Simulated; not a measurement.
# TiCH₃ (quartet): trial inputs and their diagnosis

4 inputs are run for TiCH₃ (quartet) as typed; the log has to tell whether the result can be used and what must change.

Computed with an electronic-structure code, Gaussian basis. Level: the settings change from run to run.

26 further runs of the same task are left out: 9 that didn't finish, 17 set aside as unsound or not needed. Runs told in other sessions of the task aren't counted.

## (1) What is computed

The geometry is a PBE0/def2-TZVP stationary point (not a proven minimum) of the parent state, kept for this charge and spin.

5 atoms, charge 0, spin multiplicity 4.

Atoms are counted from 1 here; the program's logs count them from 0.

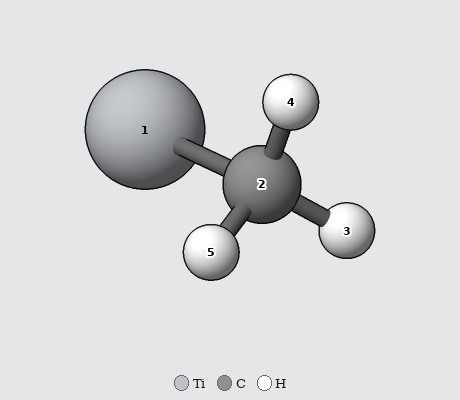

The geometry (titanium light grey, carbon grey, hydrogen white); atoms are numbered from 1 in the order of the file.

## (2) Attempt 1

in.yaml reads:

```yaml
crystal:
  periodic: [false, false, false]
  atoms:
    - {symbol: Ti, position_ang: [0.000000, 0.000119, 0.510737]}
    - {symbol: C, position_ang: [0.000001, 0.001372, -1.551684]}
    - {symbol: H, position_ang: [-0.893080, -0.523764, -1.912121]}
    - {symbol: H, position_ang: [0.000017, 1.025571, -1.940604]}
    - {symbol: H, position_ang: [0.893066, -0.523791, -1.912120]}
basis:
  gaussian: {orbitals: 6-31G}
magnetization: {spin_polarized: false, initial_magnetization: 3}
correlation: {active_space: {window: {electrons: 2, orbitals: 200}}}
scf: {lower_state_search: off}
```

On the command line:

```console
$ dft run in.yaml --threads 1 --pin off --events-out ev --progress --plain --max-ram 2393MiB
```

Standard output:

```text
Functional definition: HF
  name "HF"
  cite "Fock, Z. Phys. 61, 126 (1930) doi:10.1007/BF01340294"
  parent pbe
  exchange = exact_x
  correlation = 0
these checks for a lower state are left out or cut short: stability, starts, cluster_reference, orbital_swaps, neighbouring_geometries, increment
627 factors; integrals over basis functions are off by at most 2.0e-4 eV
mean field evaluation 1: about -24150.0508 eV, gradient 3.5e1 eV
mean field evaluation 2: about -24150.0951 eV, gradient 3.5e1 eV
mean field evaluation 4: about -24159.0013 eV, gradient 6.5e0 eV
mean field evaluation 8: about -24160.3678 eV, gradient 2.0e0 eV
mean field evaluation 16: about -24161.1307 eV, gradient 5.0e-1 eV
mean field evaluation 32: about -24161.2381 eV, gradient 8.7e-3 eV
mean field -24161.23811002 eV, -887.9091234677 hartree, gradient 1.1e-6 eV, S^2 3.750000; 0 other end points of the search recorded, 0 dependent functions left out
reference -24161.23811002 eV, -887.9091234677 hartree; 17, 14 occupied and 27, 30 virtual orbitals, 627 factors
Error: 2 electrons in 200 orbitals form no window around the highest filled level of the reference
```

It took 0.67 s on 1 thread of Arm Neoverse V2, shared host.

What is wrong: The run stopped with an error. The active window can't be built from these electrons and orbitals. Cure: choose counts that fit the spin, the electrons and the basis.

## (3) Attempt 2

in.yaml reads:

```yaml
crystal:
  periodic: [false, false, false]
  atoms:
    - {symbol: Ti, position_ang: [0.000000, 0.000119, 0.510737]}
    - {symbol: C, position_ang: [0.000001, 0.001372, -1.551684]}
    - {symbol: H, position_ang: [-0.893080, -0.523764, -1.912121]}
    - {symbol: H, position_ang: [0.000017, 1.025571, -1.940604]}
    - {symbol: H, position_ang: [0.893066, -0.523791, -1.912120]}
basis:
  gaussian: {orbitals: def2-mTZVP, point_charges: [{charge: 1.00, position_ang: [4.616, 0.770, 0.784]}]}
magnetization: {spin_polarized: false, initial_magnetization: 3}
correlation: {method: fic_mrcisd_q, electrons: outside_noble_gas, active_space: {window: {electrons: 5, orbitals: 5}, states: [{multiplicity: 4, weights: [1, 1]}], root: 2}}
scf: {lower_state_search: full}
```

Same command.

Standard output:

```text
Error: the active space averages no state 2, counted from zero
```

It took 0.03 s on 1 thread of Arm Neoverse V2, shared host.

**Diagnosis.** The run was refused. The root asked for lies beyond the states averaged. Cure: average more states or name a lower root.

## (4) Attempt 3

in.yaml reads:

```yaml
crystal:
  periodic: [false, false, false]
  atoms:
    - {symbol: Ti, position_ang: [0.000000, 0.000119, 0.510737]}
    - {symbol: C, position_ang: [0.000001, 0.001372, -1.551684]}
    - {symbol: H, position_ang: [-0.893080, -0.523764, -1.912121]}
    - {symbol: H, position_ang: [0.000017, 1.025571, -1.940604]}
    - {symbol: H, position_ang: [0.893066, -0.523791, -1.912120]}
basis:
  gaussian: {orbitals: def2-SVP}
magnetization: {spin_polarized: false, initial_magnetization: 3}
correlation: {method: sc_nevpt2, electrons: outside_noble_gas, active_space: {window: {electrons: 5, orbitals: 5}, places: [1, 2]}}
```

Launched as before.

Standard output:

```text
Error: invalid value for `correlation.active_space`: name one of window, places and ras
```

It took 0.03 s on 1 thread of Arm Neoverse V2, shared host.

What is wrong: The run was refused. The active space is defined twice. Fix: keep one definition.

## (5) Attempt 4

in.yaml reads:

```yaml
crystal:
  periodic: [false, false, false]
  atoms:
    - {symbol: Ti, position_ang: [0.000000, 0.000119, 0.510737]}
    - {symbol: C, position_ang: [0.000001, 0.001372, -1.551684]}
    - {symbol: H, position_ang: [-0.893080, -0.523764, -1.912121]}
    - {symbol: H, position_ang: [0.000017, 1.025571, -1.940604]}
    - {symbol: H, position_ang: [0.893066, -0.523791, -1.912120]}
basis:
  gaussian: {orbitals: def2-SVP}
magnetization: {spin_polarized: true, initial_magnetization: 3}
hamiltonian: {xc: {name: PBE0}}
correlation: {method: ccsd, electrons: valence}
nroots: 3
output: {forces: true}
```

The command is unchanged.

Standard output:

```text
Error: YAML parse error: error: line 14 column 1: unknown field `nroots`, expected one of crystal, accuracy, basis, kpoints, hamiltonian, magnetization, projection, total_charge, correlation, batch, efield, external_charges, scf, relax, neb, saddle, md, ramp, phonons, dielectric, real_time, elastic, magnetic_configurations, gw, evaluate, workflow, output, checkpoint, execution
  --> <input>:14:1
   |
12 | hamiltonian: {xc: {name: PBE0}}
13 | correlation: {method: ccsd, electrons: valence}
14 | nroots: 3
   | ^ unknown field `nroots`, expected one of crystal, accuracy, basis, kpoints, hamiltonian, magnetization, projection, total_charge, correlation, batch, efield, external_charges, scf, relax, neb, saddle, md, ramp, phonons, dielectric, real_time, elastic, magnetic_configurations, gw, evaluate, workflow, output, checkpoint, execution
15 | output: {forces: true}
   |
```

Run time: 0.03 s. Hardware: 1 thread of Arm Neoverse V2, shared host.

What is wrong: The run was refused. The input holds a key that the program doesn't read here. To mend it, remove it or spell it as the reference does.

## (6) How the runs ended

```tsv
attempt	level	ended	cause	time
1	CASSCF(2,200)/6-31G	stopped by an error	the active window can't be built from these electrons and orbitals	0.67 s
2	MRCISD+Q(5,5)/def2-mTZVP	refused	the root asked for lies beyond the states averaged	0.03 s
3	NEVPT2(5,5)/def2-SVP	refused	the active space is defined twice	0.03 s
4	CCSD/def2-SVP	refused	the input holds a key that the program doesn't read here	0.03 s
```

1 stopped by an error, 3 refused.
